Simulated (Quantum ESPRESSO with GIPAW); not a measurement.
# ¹H NMR spectrum of NaOH, calculated

NaOH in the orthorhombic space group Cmcm. GIPAW with PBEsol, as programmed for Quantum ESPRESSO, gave the shielding tensors, after the atoms had been relaxed in the given cell. A straight line, fitted to 10 measured shifts of other solids with a scatter of 0.6 ppm, turns shielding into shift; the zero is tetramethylsilane. The spectrum is drawn from the tensors for spinning at 60 kHz in 14.1 T, with lines 0.50 ppm wide; couplings between nuclei are left out.

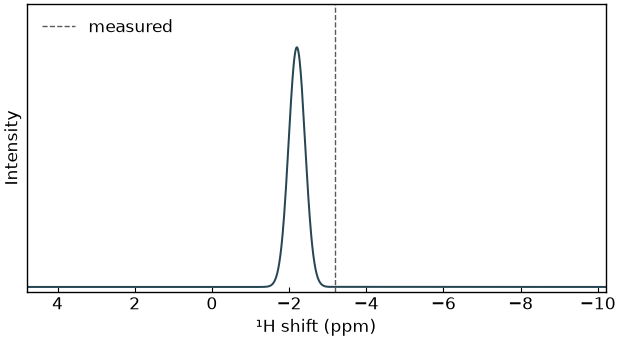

All H atoms are equivalent, each with one O at 0.98 Å.

Measured shift (dashed): −3.2 ppm, in “Computational and Experimental 1H-NMR Study of Hydrated Mg-Based Minerals” (2020, PMC7070456), which quotes earlier work. The calculation misses it by 1.0 ppm.

Measured cost of this study's runs, whether or not they are used above (PBEsol, NaHO, 6 atoms, k-mesh 7×7×7, cutoff 75 Ry), all on 4 MPI ranks of Arm Neoverse V1, shared host:

| program | run | wall time |
| --- | --- | --- |
| Quantum ESPRESSO | SCF | 1.7 min |
| Quantum ESPRESSO's gipaw.x | NMR shieldings | 16 min |

Each time is that of one step. Some steps read the files of earlier runs, which need not all be listed here.

[This study's Quantum ESPRESSO runs used a patched development version (8.0dev).]
